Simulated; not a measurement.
# MgIn2O4 (Fd-3m): G0W0 under other settings

A base run on MgIn2O4 (Fd-3m), then changed inputs.

Calculated with an electronic-structure code; G0W0 on LDA, plane waves, PAW.

### 1. The starting structure

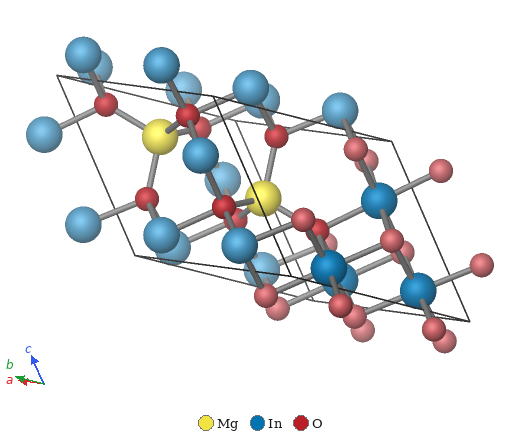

The starting structure, seen from a free direction (magnesium yellow, indium blue, oxygen red). Some periodic images of atoms are drawn too.

The cell and positions are those that the Materials Project relaxed with its own functionals (PBE, PBE+U or r2SCAN), kept fixed. The default PAW set here is soft_2. Its files were made with PBE.

### 2. The base run: 2×2×2 mesh, 473 empty bands, screening to 108 eV

G0W0 replaces the xc potential by the self-energy, built once from these orbitals. Only a window of levels is corrected, while the sums run over the empty bands that the input names.

Contents of input.yaml:

```yaml
crystal:
  lattice:
    - [0.0, 4.529841, 4.529841]
    - [4.529841, 0.0, 4.529841]
    - [4.529841, 4.529841, 0.0]
  atoms:
    - { symbol: Mg, position: [0.75, 0.75, 0.75] }
    - { symbol: Mg, position: [0.5, 0.5, 0.5] }
    - { symbol: In, position: [0.625, 0.125, 0.125] }
    - { symbol: In, position: [0.125, 0.125, 0.125] }
    - { symbol: In, position: [0.125, 0.625, 0.125] }
    - { symbol: In, position: [0.125, 0.125, 0.625] }
    - { symbol: O, position: [0.369122, 0.369122, 0.369122] }
    - { symbol: O, position: [0.357366, 0.880878, 0.880878] }
    - { symbol: O, position: [0.880878, 0.880878, 0.357366] }
    - { symbol: O, position: [0.880878, 0.357366, 0.880878] }
    - { symbol: O, position: [0.369122, 0.369122, 0.892634] }
    - { symbol: O, position: [0.369122, 0.892634, 0.369122] }
    - { symbol: O, position: [0.880878, 0.880878, 0.880878] }
    - { symbol: O, position: [0.892634, 0.369122, 0.369122] }
kpoints:
  mp_grid: { grid: [2, 2, 2] }
hamiltonian:
  xc: lda
scf:
  occupations: { method: fixed }
gw:
  n_empty_bands: 473
  ecut_chi: 108
  qp_bands: [v4, c4]
  qp_kpoints: band_edges
  screening: { model: contour_deformation }
```

Launch:

```
dft run input.yaml --threads 3 --pin off --max-ram 92160MiB --backend cuda --events-out ev --progress --plain --runs-dir out --devices 1 --max-vram 13GiB
```

Numbers of over 12 decimals in the logs are rounded to 6 here.

Log:

```text
GPUs: using 1 of 1 available (devices: 1).
Engine: dft, x86_64-unknown-linux-gnu
Pseudopotentials: kind: paw
Pseudopotential: Mg, paw, valence charge 10, recommended cutoff 420 eV (normal), Mg.paw
Pseudopotential: In, paw, valence charge 13, recommended cutoff 420 eV (normal), In.paw
Pseudopotential: O, paw, valence charge 6, recommended cutoff 420 eV (normal), O.paw
Functional definition: SPW92
  exchange = slater_x
  correlation = pw_c
device memory: the entry about to start is reckoned to put 4.2 GiB on a device that reports 43.6 GiB free (of which the cap on the GPU budget leaves the run 13.0 GiB)
GPU FFT provider: cuFFT
GPU libraries: cuBLAS 13.8.2, cuFFT 12.4.0, cuSOLVER 12.3.4
Crystal: 14 atoms, lattice volume = 185.900 Å³
Basis set: ecut = 420 eV, 3695 PW (Γ)
Bands: 74, of which v1, the nominal top of the filled ones, is band 60 counted from 1 (59 counted from 0)
Symmetry: 48 space group operations
Space group: Fd-3m (ITA 227), of the structure as read, at distance tolerance 5.7e-5 Å
k-points: 3 of 8
Non-local potential: Mg, projectors of the file, l = 0: 3, l = 1: 2, l = 2: 1
Non-local potential: In, projectors of the file, l = 0: 2, l = 1: 2, l = 2: 2, l = 3: 2
Non-local potential: O, projectors of the file, l = 0: 2, l = 1: 2, l = 2: 1
PAW form: soft (Blöchl's): semilocal exchange-correlation on the pseudo side does not see the compensation charge
PAW frozen core: Mg, regenerated for the run's functional, and the local potential with it (the file was generated under x = pbe(κ = 0.804, μ = 0.219515), c = pbe(β = 0.066725))
PAW frozen core: In, regenerated for the run's functional, and the local potential with it (the file was generated under x = pbe(κ = 0.804, μ = 0.219515), c = pbe(β = 0.066725))
PAW frozen core: O, regenerated for the run's functional, and the local potential with it (the file was generated under x = pbe(κ = 0.804, μ = 0.219515), c = pbe(β = 0.066725))
PAW one-centre angular grid: Mg, 110 points (default); XC on 64 Gauss nodes
PAW one-centre angular grid: In, 590 points (default); XC on 64 Gauss nodes
PAW one-centre angular grid: O, 110 points (default); XC on 64 Gauss nodes
Initial density: superposition of atomic densities (neutral atoms: chi_scale 0, normalization atom), corrected by the library's trained network
Initial wavefunctions: pseudopotential atomic-orbital guess
GPU buffer pool allocated for 91125 grid points (all kernels)
GPU transforms: local potential and band sums: pruned to the plane-wave sphere, on 45×45×45
Functional: x = slater, c = lda
SCF iter   1: F=—  HF=-30080.681723 eV  |F-HF|=—  |Δ(HF+E_count)|=         —  Δρ=1.81e-2  dr2=5.28e-1  ethr=1.77e-3  ⟨swp⟩=5.0  Hψ=790  notcnv=0  defer=34
[...]
NSCF: frozen V_eff on 1 k-points
device memory: the entry about to start is reckoned to put 1.3 GiB on a device that reports 43.3 GiB free (of which the cap on the GPU budget leaves the run 13.0 GiB)
NSCF: frozen V_eff on 1 k-points
SCF converged after 7 iterations
Free energy (F): -30080.525477 eV
Harris-Foulkes:  -30080.525477 eV  (|F-HF|=1.34e-9)
Internal energy: -30080.525477 eV  (E = F + TS)
E sigma→0 (E₀):  -30080.525477 eV
Fermi energy:    6.749775 eV
--- Per-component energies (eV) ---
  E_band       = -779.989749
  E_kinetic    = 2523.310630
  E_local      = -10171.526952  (includes V_loc(G=0)·N_el)
  E_nonlocal   = 2086.839536
  E_hartree    = 3798.204805
  E_xc         = -1484.143775
  E_vxc        = -1216.969080  (∫ρ·V_xc dr)
  E_paw        = -17802.908726  (= ΣΔE_a)
  E_vpaw       = -1598.075423  (= ΣTr[D̂ρ^β])
  E_aug_tail   = 0.019683  (compensation charges beyond the density's cutoff)
  E_ewald      = -9032.535153
  E_core_change = 2.214476  (= ΣΔE_core)
  E_smearing   = -0.000000  (= −TS)
  E_closure    = -0.000000  (closes the sum)
  Σ components = -30080.525477   (vs F -30080.525477, Δ=0.00e0)
--- Band table (eV) ---
  k-point 0: bands = [... 56 lower, 6.6849, 6.7498, 6.7498, 6.7498, 8.4309, 11.9174, 11.9174, 11.9174, ... 10 higher]
  k-point 1: bands = [... 56 lower, 6.1987, 6.4682, 6.6861, 6.6861, 10.7259, 11.3837, 12.8434, 12.8434, ... 10 higher]
  k-point 2: bands = [... 56 lower, 6.3080, 6.3080, 6.6458, 6.6458, 11.4828, 11.4828, 12.9939, 12.9939, ... 10 higher]
--- G₀W₀: contour deformation, 7 samples at zero and on the imaginary axis and 2 off it, 8 q-points, 473 empty bands' worth ---
  eigenvalues of the whole cell's RPA ε∞ on this k-mesh (on a slab, of 1 + 4πα/V) = 4.9978, 4.9978, 4.9978; static W/v taken at q = 0 is 0.200088
  bands read: the sum over 533 bands ends inside a degenerate multiplet in 1 slot, whose members it reads at an even weight; the widest, k=2: bands 533 to 534 (counted from 1) at 1/2 each
  gw.qp_kpoints: band_edges: 3 of 3 stored k-points solved, in 1 pass; an edge of the gap read off the rows below is read off those points alone
    ik  band        ε_KS         Σx   Σc(E_QP)       V_xc       Z   E_QP_lin       E_QP  E_QP is
     0    57      6.6849   -26.8325     4.6158   -21.7753  0.7291     6.2387     6.2435  root
     0    58      6.7498   -26.8084     4.6037   -21.7651  0.7293     6.3055     6.3102  root
     0    59      6.7498   -26.8084     4.6037   -21.7651  0.7293     6.3055     6.3102  root
     0    60      6.7498   -26.8084     4.6037   -21.7651  0.7293     6.3055     6.3102  root
     0    61      8.4309   -10.9628    -3.4337   -15.2448  0.7973     9.2944     9.2791  root
     0    62     11.9174    -9.6715    -4.3639   -15.2046  0.7976    13.1252    13.0866  root
     0    63     11.9174    -9.6715    -4.3639   -15.2046  0.7976    13.1252    13.0866  root
     0    64     11.9174    -9.6715    -4.3639   -15.2046  0.7976    13.1252    13.0866  root
[...]
2    61     11.4828   -13.9220    -3.7176   -18.8859  0.7707    12.7740    12.7291  root
     2    62     11.4828   -13.9220    -3.7176   -18.8859  0.7707    12.7740    12.7291  root
     2    63     12.9939   -13.8883    -4.4274   -19.7820  0.7639    14.5413    14.4602  root
     2    64     12.9939   -13.8883    -4.4274   -19.7820  0.7639    14.5413    14.4602  root
```

It took 14 s on 1 × NVIDIA H100 80GB HBM3 (shared by 6 runs) with 3 threads of AMD EPYC 7R13 (Zen 3), shared host; peak memory 1.3 GiB.

Numbers from this step:

| Property | Result |
| --- | --- |
| bands summed | 533 |
| RPA ε∞ on this mesh (eigenvalues) | 4.998, 4.998, 4.998 |
| plane waves in the screening matrix | 459 |
| q-points in the mesh | 8 |
| G0W0 gap on the mesh | 2.969 eV |
| k of the valence top | 0, 0, 0 |
| k of the conduction bottom | 0, 0, 0 |
| starting gap on the mesh | 1.681 eV |
| Z at the valence top | 0.7293 |
| Z at the conduction bottom | 0.7973 |
| least direct G0W0 gap on the computed points | 2.969 eV |

The gap on the mesh goes from 1.68 eV to 2.97 eV, a correction of +1.29 eV. Between the two edge states, bare exchange in place of the xc potential would open the gap by 9.33 eV, and correlation takes back 8.04 eV.

### 3. Variant: wavefunction cutoff

input.yaml: that of step 2 with these lines changed.

```diff
@@ -27,4 +27,4 @@
 gw:
-  n_empty_bands: 473
-  ecut_chi: 108
+  n_empty_bands: 422
+  ecut_chi: 100
   qp_bands: [v4, c4]
@@ -32 +32,3 @@
   screening: { model: contour_deformation }
+basis:
+  ecutwfc: 700
```

Log:

```text
GPUs: using 1 of 1 available (devices: 1).
[...]
GPU FFT provider: cuFFT
GPU libraries: cuBLAS 13.8.2, cuFFT 12.4.0, cuSOLVER 12.3.4
Crystal: 14 atoms, lattice volume = 185.900 Å³
Basis set: ecut = 700 eV, 7799 PW (Γ)
Bands: 74, of which v1, the nominal top of the filled ones, is band 60 counted from 1 (59 counted from 0)
[... 1 set-up line as in the run before ...]
[...]
k-points: 3 of 8
[...]
GPU buffer pool allocated for 216000 grid points (all kernels)
[...]
SCF iter   1: F=—  HF=-30080.765359 eV  |F-HF|=—  |Δ(HF+E_count)|=         —  Δρ=1.80e-2  dr2=5.22e-1  ethr=1.77e-3  ⟨swp⟩=4.3  Hψ=806  notcnv=0  defer=34
[...]
SCF iter   7: F=-30080.611033 eV  HF=-30080.611033 eV  |F-HF|=1.63e-9  |Δ(HF+E_count)|=   6.01e-8  Δρ=2.93e-6  dr2=1.05e-8  ethr=8.33e-11  ⟨swp⟩=10.3  Hψ=871  notcnv=0
SCF 1 converged in 7 iterations: F = -30080.611033 eV  dr2 = 1.05e-8
[...]
NSCF: frozen V_eff on 3 k-points
[...]
G₀W₀ screening: q 1/3
[... further progress lines ...]
[...]
SCF converged after 7 iterations
Free energy (F): -30080.611033 eV
[...]
Internal energy: -30080.611033 eV  (E = F + TS)
E sigma→0 (E₀):  -30080.611033 eV
Fermi energy:    6.750916 eV
[...]
--- Band table (eV) ---
  k-point 0: bands = [... 56 lower, 6.6860, 6.7509, 6.7509, 6.7509, 8.4324, 11.9181, 11.9181, 11.9181, ... 10 higher]
  k-point 1: bands = [... 56 lower, 6.1991, 6.4688, 6.6865, 6.6865, 10.7277, 11.3852, 12.8446, 12.8446, ... 10 higher]
  k-point 2: bands = [... 56 lower, 6.3079, 6.3079, 6.6458, 6.6458, 11.4842, 11.4842, 12.9950, 12.9950, ... 10 higher]
[...]
0    57      6.6860   -26.8330     4.6497   -21.7772  0.7299     6.2758     6.2799  root
     0    58      6.7509   -26.8084     4.6385   -21.7666  0.7301     6.3437     6.3477  root
     0    59      6.7509   -26.8084     4.6385   -21.7666  0.7301     6.3437     6.3477  root
     0    60      6.7509   -26.8084     4.6385   -21.7666  0.7301     6.3437     6.3477  root
     0    61      8.4324   -10.9616    -3.4230   -15.2443  0.7979     9.3078     9.2921  root
     0    62     11.9181    -9.6701    -4.3402   -15.2034  0.7978    13.1518    13.1111  root
     0    63     11.9181    -9.6701    -4.3402   -15.2034  0.7978    13.1518    13.1111  root
     0    64     11.9181    -9.6701    -4.3402   -15.2034  0.7978    13.1518    13.1111  root
[...]
2    61     11.4842   -13.9223    -3.6909   -18.8878  0.7712    12.8064    12.7588  root
     2    62     11.4842   -13.9223    -3.6909   -18.8878  0.7712    12.8064    12.7588  root
     2    63     12.9950   -13.8898    -4.3968   -19.7852  0.7643    14.5815    14.4935  root
     2    64     12.9950   -13.8898    -4.3968   -19.7852  0.7643    14.5815    14.4935  root
```

Wall time 14 s (1 × NVIDIA H100 80GB HBM3 (shared by 6 runs) with 3 threads); peak memory 1.5 GiB.

The G0W0 gap on the mesh is 2.944 eV.

Against the base:

```
              setting  base  variant
          empty bands   473      422
screening cutoff (eV)   108      100
         typed cutoff     -      700
```

```
                                    quantity  variant   base
                    starting gap on the mesh    1.682  1.681
                        G0W0 gap on the mesh    2.944  2.969
least direct G0W0 gap on the computed points    2.944  2.969
                        Z at the valence top    0.730  0.729
                  Z at the conduction bottom    0.798  0.797
```

### 4. Variant: fewer bands

input.yaml: that of step 3 with these lines changed.

```diff
@@ -27,4 +27,4 @@
 gw:
-  n_empty_bands: 422
-  ecut_chi: 100
+  n_empty_bands: 84
+  ecut_chi: 60
   qp_bands: [v4, c4]
@@ -32,3 +32 @@
   screening: { model: contour_deformation }
-basis:
-  ecutwfc: 700
```

Log:

```text
GPUs: using 1 of 1 available (devices: 1).
[...]
GPU FFT provider: cuFFT
GPU libraries: cuBLAS 13.8.2, cuFFT 12.4.0, cuSOLVER 12.3.4
Crystal: 14 atoms, lattice volume = 185.900 Å³
Basis set: ecut = 420 eV, 3695 PW (Γ)
Bands: 74, of which v1, the nominal top of the filled ones, is band 60 counted from 1 (59 counted from 0)
[... 1 set-up line as in the run before ...]
[...]
k-points: 3 of 8
[...]
GPU buffer pool allocated for 91125 grid points (all kernels)
[...]
SCF iter   1: F=—  HF=-30080.681723 eV  |F-HF|=—  |Δ(HF+E_count)|=         —  Δρ=1.81e-2  dr2=5.28e-1  ethr=1.77e-3  ⟨swp⟩=5.0  Hψ=790  notcnv=0  defer=34
[...]
SCF iter   7: F=-30080.525477 eV  HF=-30080.525477 eV  |F-HF|=1.34e-9  |Δ(HF+E_count)|=   1.27e-8  Δρ=1.87e-6  dr2=3.63e-9  ethr=8.33e-11  ⟨swp⟩=10.0  Hψ=744  notcnv=0
SCF 1 converged in 7 iterations: F = -30080.525477 eV  dr2 = 3.63e-9
[...]
G₀W₀ screening: q 1/3
[... further progress lines ...]
[...]
SCF converged after 7 iterations
Free energy (F): -30080.525477 eV
[...]
Internal energy: -30080.525477 eV  (E = F + TS)
E sigma→0 (E₀):  -30080.525477 eV
Fermi energy:    6.749775 eV
[...]
--- Band table (eV) ---
  k-point 0: bands = [... 56 lower, 6.6849, 6.7498, 6.7498, 6.7498, 8.4309, 11.9174, 11.9174, 11.9174, ... 10 higher]
  k-point 1: bands = [... 56 lower, 6.1987, 6.4682, 6.6861, 6.6861, 10.7259, 11.3837, 12.8434, 12.8434, ... 10 higher]
  k-point 2: bands = [... 56 lower, 6.3080, 6.3080, 6.6458, 6.6458, 11.4828, 11.4828, 12.9939, 12.9939, ... 10 higher]
[...]
`?` marks the rows in doubt; gw_qp.tsv's column doubts and the gw_qp event give each row's grounds
[...]
0    57      6.6849   -26.8325     4.9705   -21.7753  0.7313     6.5981     6.5983  root
     0    58      6.7498   -26.8084     4.9632   -21.7651  0.7316     6.6696     6.6698  root
     0    59      6.7498   -26.8084     4.9632   -21.7651  0.7316     6.6696     6.6698  root
     0    60      6.7498   -26.8084     4.9632   -21.7651  0.7316     6.6696     6.6698  root
     0    61      8.4309   -10.9628    -3.0094   -15.2448  0.8006     9.7556     9.7035  root
     0    62     11.9174    -9.6715    -3.6438   -15.2046  0.7991    13.8626    13.8067  root
     0    63     11.9174    -9.6715    -3.6438   -15.2046  0.7991    13.8626    13.8067  root
     0    64     11.9174    -9.6715    -3.6438   -15.2046  0.7991    13.8626    13.8067  root
[...]
1    61     10.7259   -13.6218    -3.0646   -18.2847  0.7787    12.4857    12.3242  root ?
     1    62     11.3837   -11.9955    -3.2874   -16.8339  0.7828    13.0666    12.9347  root ?
[...]
2    61     11.4828   -13.9220    -3.1033   -18.8859  0.7738    13.3989    13.3434  root
     2    62     11.4828   -13.9220    -3.1033   -18.8859  0.7738    13.3989    13.3434  root
     2    63     12.9939   -13.8883    -3.6591   -19.7820  0.7672    15.3174    15.2286  root
     2    64     12.9939   -13.8883    -3.6591   -19.7820  0.7672    15.3174    15.2286  root
```

Run time: 13 s. Hardware: 1 × NVIDIA H100 80GB HBM3 (shared by 6 runs) with 3 threads; peak memory 1.1 GiB.

Against the base:

```
              setting  base  variant
          empty bands   473       84
screening cutoff (eV)   108       60
```

```
                                    quantity  variant   base
                    starting gap on the mesh    1.681  1.681
                        G0W0 gap on the mesh    3.034  2.969
least direct G0W0 gap on the computed points    3.034  2.969
                        Z at the valence top    0.732  0.729
                  Z at the conduction bottom    0.801  0.797
```

### 5. What came out

```
base                : 2.97 eV, 14 s
wavefunction cutoff : 2.94 eV, 14 s
fewer bands         : 3.03 eV, 13 s
```

**Reading.** Wavefunction cutoff: the gap moves by −0.02 eV (the plane-wave cutoff goes from 420 to 700 eV). The variant differs from the base in empty bands, screening cutoff and typed cutoff together, so the change can't be laid to one of them. Fewer bands: the gap moves by +0.06 eV; such settings are too crude to quote. The variant differs from the base in empty bands and screening cutoff together, so the change can't be laid to one of them. All runs here use a coarse mesh and modest cutoffs; they test settings and are not final values. The 2×2×2 mesh is coarse for this cell (its supercell is 13 Å along the shortest edge). The RPA ε∞ on it, from the LDA start, is 5.00; such meshes misread the long-range screening, most where the gap is narrow. The many-body steps are scalar-relativistic: spin-orbit coupling is not in them.

[Paths, hosts, dates, memory and timing lines, banners, echoed tables and standing remarks are left out of the program output.]

[Logs are printed without paths, hosts, clocks, repeated set-up lines and the standing remarks that a program may print on its own settings, such as how far it seeks lower states.]

[Runs of the session that timed out or met a known fault of the program may be left out.]

[Cells called generated may have been cut or substituted from an entry of the Crystallography Open Database or the Materials Project.]

[Hosts, paths, dates, database ids (printed as entryN), source tags and the programs' standing remarks are cut or masked in the printed files.]
